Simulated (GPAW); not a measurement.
**Magnetic state of GdNi2 from several starts**

Does GdNi2 prefer parallel or opposed moments, or none?

Method: PBE with U = 6 eV on Gd f; plane waves with GPAW's PAW setups, scalar-relativistic, in GPAW 26.7.0.

### Step 1. The structure

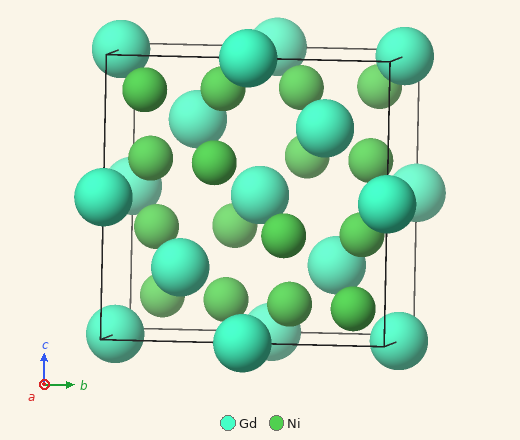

Start, viewed slightly off an axis; gadolinium teal, nickel green. This picture shows the conventional cell, with its axes. Some periodic images of atoms are drawn too.

The cell comes from a database of computed structures and need not be the stable phase.

### Step 2. Order 1, typed as ferro ++++++

Parallel moments need no larger cell; this start tests for a ferromagnetic state only. A Hubbard term is added for the open shell, at a value in common use.

Contents of order1.py:

```python
import json
import numpy as np
from ase import Atoms
from ase.parallel import paropen, parprint
from gpaw import GPAW

atoms = Atoms(['Gd', 'Gd', 'Ni', 'Ni', 'Ni', 'Ni'],
    cell=[[0.0, 3.5730754, 3.5730754],
         [3.5730754, 0.0, 3.5730754],
         [3.5730754, 3.5730754, 0.0]],
    scaled_positions=[[0.0, 0.0, 0.0],
         [0.25, 0.25, 0.25],
         [0.625, 0.625, 0.625],
         [0.125, 0.625, 0.625],
         [0.625, 0.125, 0.625],
         [0.625, 0.625, 0.125]],
    pbc=True,
    magmoms=[7.0, 7.0, 1.0, 1.0, 1.0, 1.0])
atoms.calc = GPAW(mode={'name': 'pw', 'ecut': 700},
    xc='PBE',
    kpts={'size': (8, 8, 8), 'gamma': True},
    occupations={'name': 'fermi-dirac', 'width': 0.05},
    convergence={'density': 1e-05, 'energy': 1e-05},
    maxiter=200,
    setups={'Gd': ':f,6.0'},
    symmetry={'tolerance': 1e-4},
    txt='order1.txt')
e = atoms.get_potential_energy(force_consistent=True)
res = {'free_energy': e, 'energy_sigma0': atoms.get_potential_energy(), 'fermi_energy': atoms.calc.get_fermi_level()}
res['moments'] = atoms.get_magnetic_moments().tolist()
res['total'] = atoms.get_magnetic_moment()
parprint('site moments (muB):', np.round(res['moments'], 3))
parprint(f"total moment: {res['total']:.3f} muB")
parprint(f'free energy: {e:.6f} eV')
atoms.calc.write('order1.gpw')
with paropen('results.json', 'w') as f:
    json.dump(res, f)
```

Command:

```
$ OMP_NUM_THREADS=1 mpirun -n 4 gpaw python order1.py > order1.log
```

The log of the run:

```text
site moments (muB): [ 7.    7.   -0.12 -0.12 -0.12 -0.12]
total moment: 14.151 muB
free energy: -58.790726 eV

--- order1.txt ---
Input parameters:
  mode=PW(ecut=700),
  convergence={'density': 1e-05, 'energy': 1e-05},
  kpts=MonkhorstPack(size=(8, 8, 8), gamma=True),
  maxiter=200,
  occupations=Occupations(name='fermi-dirac', width=0.05),
  setups={'Gd': ':f,6.0'},
  symmetry=Symmetry(tolerance=0.0001),
  xc=XC(name='PBE')

Diagonalizing LCAO Hamiltonian
Converting LCAO to pw mode

                     Ni
               Ni
                Ni
                    Ni
             Gd

       Gd

Atoms  # Å, Bohr magnetons
|   | symbol |        x |        y |        z |    initial magnetic moments |
|---|--------|----------|----------|----------|-----------------------------|
| 0 |     Gd | 0.000000 | 0.000000 | 0.000000 | ( 0.0000,  0.0000,  7.0000) |
| 1 |     Gd | 1.786538 | 1.786538 | 1.786538 | ( 0.0000,  0.0000,  7.0000) |
| 2 |     Ni | 4.466344 | 4.466344 | 4.466344 | ( 0.0000,  0.0000,  1.0000) |
| 3 |     Ni | 4.466344 | 2.679807 | 2.679807 | ( 0.0000,  0.0000,  1.0000) |
| 4 |     Ni | 2.679807 | 4.466344 | 2.679807 | ( 0.0000,  0.0000,  1.0000) |
| 5 |     Ni | 2.679807 | 2.679807 | 4.466344 | ( 0.0000,  0.0000,  1.0000) |

Unit cell  # Å
| periodic |        x |        y |        z |  lengths |    angles |
|----------|----------|----------|----------|----------|-----------|
|      yes | 0.000000 | 3.573075 | 3.573075 | 5.053092 | 60.000000 |
|      yes | 3.573075 | 0.000000 | 3.573075 | 5.053092 | 60.000000 |
|      yes | 3.573075 | 3.573075 | 0.000000 | 5.053092 | 60.000000 |

Number of symmetries: 24

BZ-sampling:
  Number of BZ points: 512
  Number of IBZ points: 29

  Monkhorst-Pack size: [8, 8, 8]
  Monkhorst-Pack shift: [0.0625, 0.0625, 0.0625]

K-points  # in reciprocal-cell coordinates
|     |                                coordinates |     weight |
|-----|--------------------------------------------|------------|
|   0 | (  0.00000000,   0.00000000,   0.00000000) | 0.00195312 |
|   1 | (  0.12500000,   0.12500000,   0.00000000) | 0.01171875 |
|   2 | (  0.12500000,   0.12500000,   0.12500000) | 0.01562500 |
|   3 | (  0.25000000,   0.12500000,   0.12500000) | 0.02343750 |
|   4 | (  0.25000000,   0.25000000,   0.00000000) | 0.01171875 |
|   5 | (  0.25000000,   0.25000000,   0.12500000) | 0.04687500 |
|   6 | (  0.25000000,   0.25000000,   0.25000000) | 0.01562500 |
|   7 | (  0.37500000,   0.25000000,  -0.37500000) | 0.04687500 |
|   8 | (  0.37500000,   0.25000000,   0.12500000) | 0.04687500 |
|   9 | (  0.37500000,   0.25000000,   0.25000000) | 0.04687500 |
| ... |                                            |            |
|  28 | (  0.50000000,   0.50000000,   0.50000000) | 0.00781250 |

Plane wave coefficients: 3860
Cutoff: 700.0 eV

Spin-components: 2 (collinear spins)
Bands:           75
Projectors:      40
Spin-degeneracy: 1
Datatype:        complex128

Parallelization:
  kpt:    4
  domain: 1
  band:   1

Density:
  Valence electrons: 100.0
  Components: 2
  Grid points: [32 32 32]
  Charge: 0.0  # |e|

Potential:
  Grid points: [32 32 32]

species:
  Gd:
    name:    Gadolinium
    Z:       64.0
    valence: 18
    core:    46
    charge:  0.0  # [|e|]
    Hubbard: {U: 6.0,  # eV
              l: 3,
              scale: True}
    compensation charges:
      type: gauss
      rc: 0.35  # [Å]
      lmax: 2
    cutoffs:
      filter: 1.17  # [Å]
      core: 1.83  # [Å]
    projectors
    | kind |    occ | energy [eV] | rcut [Å] |
    |------|--------|-------------|----------|
    |   5s |  2.000 |     -49.740 |    1.164 |
    |   6s |  2.000 |      -4.126 |    1.164 |
    |   5p |  6.000 |     -27.264 |    1.164 |
    |   6p |  0.000 |      -1.333 |    1.164 |
    |   5d |  1.000 |      -2.532 |    1.164 |
    |   4f |  7.000 |      -8.689 |    1.164 |
    |    d |        |      24.679 |    1.164 |
    |    f |        |      18.522 |    1.164 |

    Using partial waves for Gd as LCAO basis

  Ni:
    name:    Nickel
    Z:       28.0
    valence: 16
    core:    12
    charge:  0.0  # [|e|]
    compensation charges:
      type: gauss
      rc: 0.36  # [Å]
      lmax: 2
    cutoffs:
      filter: 2.14  # [Å]
      core: 1.98  # [Å]
    projectors
    | kind |    occ | energy [eV] | rcut [Å] |
    |------|--------|-------------|----------|
    |   4s |  2.000 |      -5.642 |    1.164 |
    |   3p |  6.000 |     -71.394 |    1.207 |
    |   4p |  0.000 |      -1.226 |    1.207 |
    |   3d |  8.000 |      -8.875 |    1.138 |
    |    s |        |      21.570 |    1.164 |
    |    d |        |      18.337 |    1.138 |

    Using partial waves for Ni as LCAO basis

Reference energy: -778875.141640  # eV

eigensolver:
  PPCG
  Converge bands: occupied
  niter=2

density mixing:
  MSR1-Mixer
  Pratt-step length: 0.05
  Maximum mixing coefficient: 0.75
  Old densities: 10
  SVD Regularization: 0.005
  Good broyden scale: 1.0
  Trust region scale: 1.0
  Backstep threshold: 4.0
  History deletion threshold: 6.0
  Fourier metric: weight=20.0, sigma=0.015

occupation numbers:
  Fermi-Dirac:
    width: 0.0500  # eV

poisson solver:
  ecut: 5600.0  # eV

xc functional:
  name: PBE with 2 nearest neighbor stencil

convergence criteria:
- Maximum integral of absolute [dens]ity change: 1e-05 electrons / valence electron
- Maximum [total energy] change in last 3 cyles: 1e-05 eV / valence electron
- Maximum integral of absolute [eigenst]ate change: 4e-08 eV^2 / valence electron
maximum number of iterations: 200

SCF iterations
|iter     |      energy | eigst |  dens |  magmom |
|---------|-------------|-------|-------|---------|
|iter:   1|       0s |  -86.044054 | +0.89 |       | +18.0036|
|iter:   2|       8s |  -60.496883 | +0.12 | -0.54 | +17.4680|
|iter:   3|      16s |  -59.524764 | -0.92 | -1.11 | +17.3089|
|iter:   4|      24s |  -58.246019 | -0.72 | -1.16 | +16.8009|
|iter:   5|      32s |  -58.474303 | -0.66 | -1.26 | +16.1374|
|iter:   6|      40s |  -59.393889 | -1.09 | -1.41 | +15.3786|
|iter:   7|      48s |  -59.029283 | -1.88 | -1.46 | +14.9198|
|iter:   8|      56s |  -58.849083 | -1.76 | -1.62 | +14.0914|
|iter:   9|      64s |  -58.998805 | -2.12 | -1.76 | +13.9203|
|iter:  10|      72s |  -58.803749 | -1.79 | -1.85 | +13.7701|
|iter:  11|      80s |  -58.791696 | -2.53 | -2.15 | +13.9354|
|iter:  12|      88s |  -58.778960 | -2.36 | -2.38 | +14.1001|
|iter:  13|      96s |  -58.779573 | -3.47 | -2.88 | +14.1667|
|iter:  14|     104s |  -58.779570c| -4.43 | -2.97 | +14.1595|
|iter:  15|     112s |  -58.779581c| -5.27 | -3.79 | +14.1558|
|iter:  16|     120s |  -58.779579c| -5.93 | -4.07 | +14.1508|
|iter:  17|     128s |  -58.779579c| -6.86 | -4.83 | +14.1508|
|iter:  18|     135s |  -58.779578c| -7.51c| -5.12c| +14.1507|

Converged in 18 steps
Energy contributions relative to reference atoms: (reference = -778875.141640)

Energy contributions:
  Kinetic:         102.387927
  Coulomb:         -83.474640
  Zero:             -0.634038
  External:          0.000000
  Xc:              -77.047679
  Entropy:          -0.022296
  Spinorbit:         0.000000
  ----------------------------
  Free energy:     -58.790726
  Extrapolated:    -58.779578

dipole moment: (-50.896563, -50.896563, -50.896563)  # |e|*Ang

Total magnetic moment: (0.000000, 0.000000, 14.150706)

Local magnetic moments
|        x |        y |         z |
|----------|----------|-----------|
| 0.000000 | 0.000000 |  7.000104 |  # Gd   0
| 0.000000 | 0.000000 |  7.000104 |  # Gd   1
| 0.000000 | 0.000000 | -0.120151 |  # Ni   2
| 0.000000 | 0.000000 | -0.120151 |  # Ni   3
| 0.000000 | 0.000000 | -0.120151 |  # Ni   4
| 0.000000 | 0.000000 | -0.120151 |  # Ni   5

Fermi level: 10.697
Eigenvalues  # (at kpt = [0.000, 0.000, 0.000])
| band index |      eig [eV] | occ [0-1] |      eig [eV] | occ [0-1] |
|------------|---------------|-----------|---------------|-----------|
|          0 |       -52.810 |     1.000 |       -52.962 |     1.000 |
|        ... |               |           |               |           |
|         42 |         8.295 |     1.000 |        10.535 |     0.962 |
|         43 |         8.295 |     1.000 |        10.964 |     0.005 |
|         44 |         9.077 |     1.000 |        10.964 |     0.005 |
|         45 |         9.077 |     1.000 |        10.964 |     0.005 |
|         46 |         9.621 |     1.000 |        11.167 |     0.000 |
|         47 |         9.621 |     1.000 |        12.789 |     0.000 |
|         48 |         9.621 |     1.000 |        12.789 |     0.000 |
|         49 |         9.687 |     1.000 |        12.789 |     0.000 |
|         50 |         9.687 |     1.000 |        14.181 |     0.000 |
|         51 |         9.687 |     1.000 |        14.285 |     0.000 |
|         52 |         9.705 |     1.000 |        14.285 |     0.000 |
|         53 |         9.705 |     1.000 |        14.285 |     0.000 |
|         54 |        10.440 |     0.994 |        14.393 |     0.000 |
|         55 |        10.440 |     0.994 |        14.393 |     0.000 |
|         56 |        10.440 |     0.994 |        14.393 |     0.000 |
|         57 |        10.701 |     0.480 |        14.715 |     0.000 |
|        ... |               |           |               |           |
|         74 |        23.643 |     0.000 |        24.480 |     0.000 |

No gap
No difference between direct/indirect transitions
```

It took 2.6 min on 4 MPI ranks of Arm Neoverse V1, shared host; peak memory 1.6 GiB.

Spin moment in the augmentation sphere by atom:

```csv
atom,spin moment in the augmentation sphere (μB)
Gd1,7.00
Gd2,7.00
Ni3,-0.12
Ni4,-0.12
Ni5,-0.12
Ni6,-0.12
```

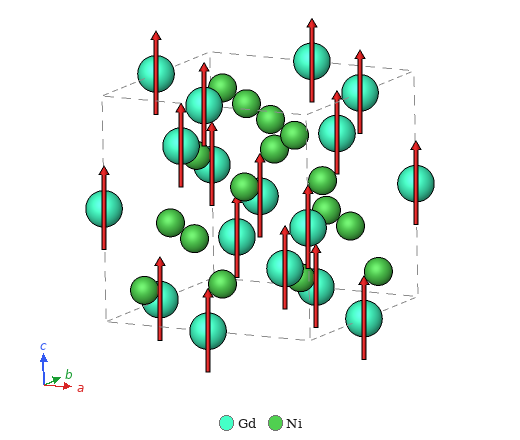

Spin moment in the augmentation sphere as arrows, the longest 7.00 μB. Up and down stand for the sign. Arrows give size and sign along the axis of quantisation, drawn up and down the page. Some periodic images of atoms are drawn too.

Read from the output:

* magnetization: 14.15 μB
* final state: ferromagnetic

The moments seeded on 4 Ni atoms fell under 0.15 μB.

After 18 cycles the largest moment stands at 7.00 μB.

(Part 1 of 2 ends here.)

[Logs and program files are shortened in this print: banners, set-up blocks, solver, clock and traceback lines can be left out without a mark of their own.]

[Logs are printed without paths, hosts, clocks, repeated set-up lines and the standing remarks that a program may print on its own settings, such as how far it seeks lower states.]

[Hosts, paths, dates, database ids (printed as entryN), source tags and the programs' standing remarks are cut or masked in the printed files.]

[Where a cell is said to come from a database of computed structures, the database is the Materials Project.]
